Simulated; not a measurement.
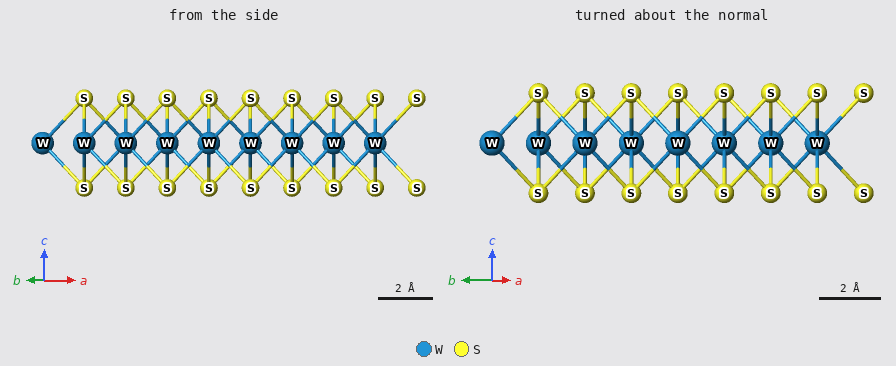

A ball-and-stick picture of a periodic sheet, seen from the side and turned about the normal. The surface normal points up in side views; the vacuum is left out. 4×3 cells are drawn in the plane, with atoms at the edges repeated.

The cell holds 1 W, 2 S.

### Give the termination of both faces.

The top face ends in S, the bottom face in S. The two faces are alike.

### How far does the slab extend along the normal?

About 3.3 Å from the lowest to the highest atom.

### State the number of planes and their content from above.

Three planes: S / W / S.

### How is it built?

W is coordinated by six S in a trigonal prismatic arrangement at about 2.4 Å. The coordination shell of S holds three W in a trigonal pyramidal arrangement at about 2.4 Å. Not all metal-metal contacts are counted. The bonds build WS2 layers parallel to the surface.

It goes back to a structure listed in the Materials Project. The cell was then strained or its atoms displaced on purpose. The program was used for an electronic-structure calculation on it.

At this level of theory the run's own cell isn't at rest (forces up to 1.3 eV/Å), so its distances can differ from those at equilibrium, the more so the softer the solid.

A run of the r2SCAN single point behind this (3 atoms in its input) took 15 s on one thread of Arm Neoverse V2, with a peak memory of 0.65 GiB. Launch command: `dft run input.yaml --threads 1 --pin off --max-ram 2560MiB --backend cpu --events-out ev --progress --plain --runs-dir out`. The host was shared, so the time is rough. The program was a development build.
